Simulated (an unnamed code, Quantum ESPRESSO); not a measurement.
# One crystal, two programs: phonons of Rb

Rb (space group Fm3̄m, No. 225). All runs use LDA. The cells differ a little: a = 6.787 Å (unnamed code) and a = 6.780 Å (Quantum ESPRESSO).

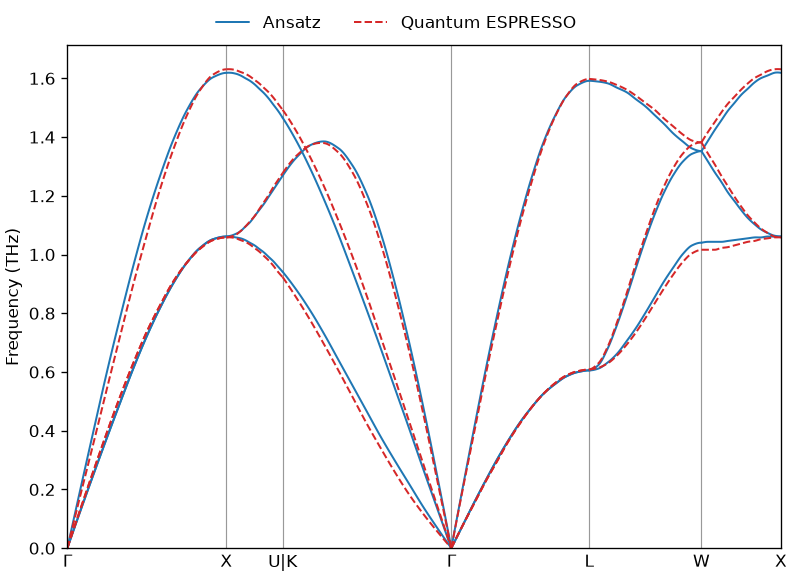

```
branch at X  unnamed (THz)  Quantum ESPRESSO (THz)
          1          1.06                    1.06
          2          1.06                    1.06
          3          1.62                    1.63
```

At the labelled points that lie on all the meshes, no frequency differs by more than 0.01 THz, or 0.7 % of the highest one. The largest difference on the whole path is 0.06 THz, between Γ and X, about 42 % of the way from Γ, where both curves are interpolated. Besides the program, at least the smearing, the cutoffs, the k-point meshes and the mesh or supercell behind the force constants differ between the runs. At points that aren't on all the meshes interpolation adds differences of its own.

This is not the usual form of Rb, which has the space group Im3̄m.

Values given without a source come from calculations.

Measured cost (LDA, Rb, 1 atom), on shared hosts:

| program | run | k-mesh | cutoff | q-mesh | hardware | wall time |
| --- | --- | --- | --- | --- | --- | --- |
| unnamed code | DFPT phonons and electron-phonon coupling | 8×8×8 | 571.4 eV | 2×2×2 | 2 threads of Arm Neoverse V1 | 30 s |

Each time is that of one step. Some steps read the files of earlier runs, which need not all be listed here.

[This study's Quantum ESPRESSO runs used version 7.5.]
